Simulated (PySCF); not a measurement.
# PBE/SBKJC (core potential) run of H2Se (hydrogen selenide)

Aim: the vertical ionisation energy of H2Se (hydrogen selenide) at PBE/SBKJC (core potential), from 2 runs. 

The results are computed with PySCF 2.14.0.

**Experimental background.**

NIST CCCBDB quotes, for the gas: dipole moment 0.63 D.

The runs below try to reproduce these values; the comparison stands at the end.

### 1 The molecule

H2Se: 3 atoms, total charge 0, spin state singlet. As SMILES, `[SeH2]`. Geometry: relaxed at PBE0-D4/def2-TZVP.

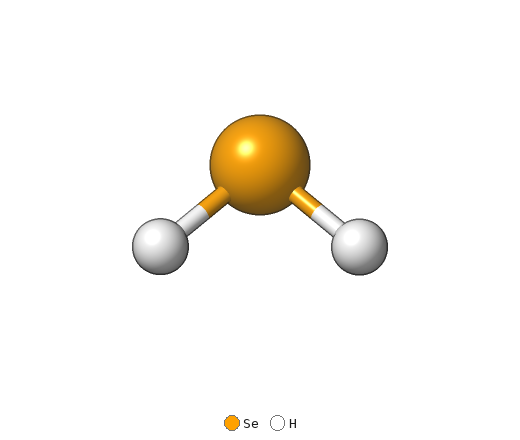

The structure, seen from a chosen angle (selenium orange, hydrogen white).

### 2 The energy at PBE/SBKJC (core potential)

Input file mol.xyz:

```xyz
3
H2Se
Se     0.560660    -0.274700     0.280190
H      0.045430     1.091880     0.143880
H     -0.606090    -0.817190    -0.424060
```

Input file input.py:

```python
# [SeH2]
from pyscf import gto, dft

system = gto.M(
    atom='mol.xyz',
    verbose=3,
    spin=0,
    basis='sbkjc',
    charge=0,
    max_memory=1860,
    ecp={'Se': 'sbkjc'},
)

mf = dft.RKS(system)
mf.xc = 'pbe'
mf.grids.level = 5
mf.conv_tol = 1e-10
mf.kernel()
if not mf.converged:
    mf = mf.newton().run(mf.mo_coeff, mf.mo_occ)

etot = mf.e_tot
print('E(%s) = %.9f' % ('PBE', etot))
```

Run with:

```
$ OMP_NUM_THREADS=1 python input.py
```

Log:

```text
converged SCF energy = -10.5177009580088
E(PBE) = -10.517700958
```

Run time: 0.74 s. Hardware: 1 thread of AMD EPYC 9R45 (Zen 5), shared host; peak memory 0.15 GiB.

### 3 The doublet cation, same level

mol.xyz is that of step 2.

Input file run.py:

```python
from pyscf import gto, dft

mol = gto.Mole()
mol.atom = 'mol.xyz'
mol.charge = 1
mol.verbose = 3
mol.max_memory = 1860
mol.basis = 'sbkjc'
mol.spin = 1
mol.ecp = {'Se': 'sbkjc'}
mol.build()

myscf = dft.UKS(mol)
myscf.xc = 'pbe'
myscf.conv_tol = 1e-10
myscf.grids.level = 5
myscf.kernel()
if not myscf.converged:
    myscf = myscf.newton().run(myscf.mo_coeff, myscf.mo_occ)

e_final = myscf.e_tot
print('E = %.10f Eh' % e_final)
```

Run with:

```
$ OMP_NUM_THREADS=1 python run.py
```

Log:

```text
converged SCF energy = -10.1561816313228  <S^2> = 0.75166521  2S+1 = 2.0016645
E = -10.1561816313 Eh
```

Run time: 1.1 s. Hardware: 1 thread of AMD EPYC 9R45 (Zen 5), shared host; peak memory 0.16 GiB.

### 4 Summary of results

At PBE/SBKJC (core potential):

| quantity | value |
| --- | --- |
| singlet H2Se: total energy | -10.51770 Eh |
| singlet H2Se: dipole moment | 1.82 D |
| singlet H2Se: HOMO energy | -5.89 eV |
| singlet H2Se: LUMO energy | -0.38 eV |
| singlet H2Se: HOMO–LUMO gap | 5.51 eV |
| doublet cation: total energy | -10.15618 Eh |
| doublet cation: HOMO energy (highest over α and β) | -15.76 eV |
| doublet cation: LUMO energy (lowest over α and β) | -13.73 eV |
| doublet cation: ⟨S²⟩ | 0.752 |
| vertical ionisation energy (to the doublet cation) | 9.837 eV |

What this shows: The vertical ionisation energy comes to 9.84 eV (949 kJ/mol). The negative HOMO energy of the first species, 5.89 eV, lies 3.95 eV below that difference. Mulliken charges (singlet H2Se) run from -0.08 on Se1 to +0.04 on H2; they depend strongly on the basis. At PBE/SBKJC: The measured dipole moment is 0.63 D (NIST CCCBDB); the computed value is 1.19 D (189 %) too high. Mulliken charges (doublet cation) run from +0.16 on H2 to +0.69 on Se1; they depend strongly on the basis.
